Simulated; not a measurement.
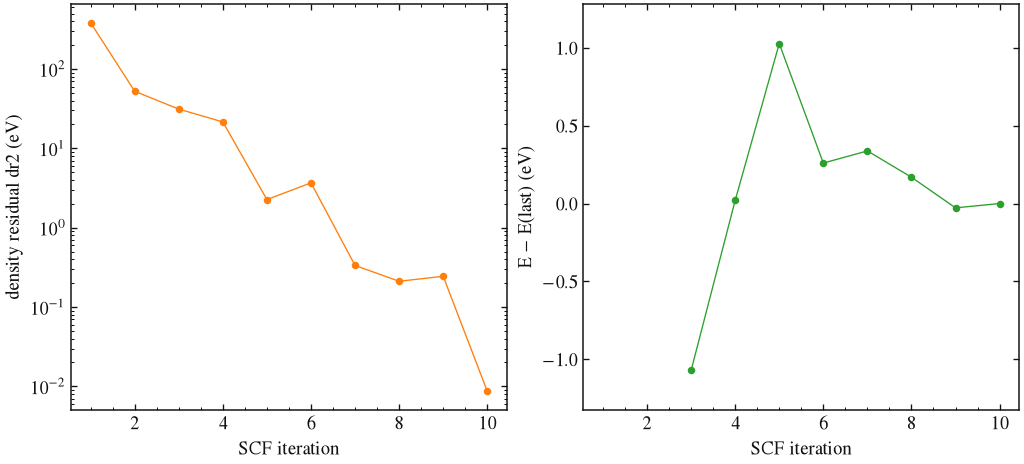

The plot shows the SCF iterations of a calculation: density residual dr2, Harris–Foulkes energy less its last value. dr2 is the charge part; the magnetisation has a residual of its own. The first two energies lie far off the scale and aren't drawn.

System: MgV₂PbO₂F₈ (P1, 14 atoms in the cell).
Method: DFT, PBE+U, plane-wave PAW, default files, scalar-relativistic; cutoff 420 eV, 5×4×4 k-mesh, Fermi–Dirac smearing of 0.02 eV, collinear spins, U = 3.1 eV on V d.

> Was self-consistency reached?

It was still iterating, at step 10, when the time limit ended it. The residual goes from 400 at the first step to 9 × 10⁻³ at the last. The program keeps the magnetisation out of the quasi-Newton mixer until iteration 6 and then restarts the mixer with it.

Cost: the run behind this (14 atoms in its input) was stopped at its time limit after 5.2 min of wall time on one thread of Arm Neoverse N1, with a peak memory of 1.3 GiB. The host was shared, so the time is rough. The program was a development build.
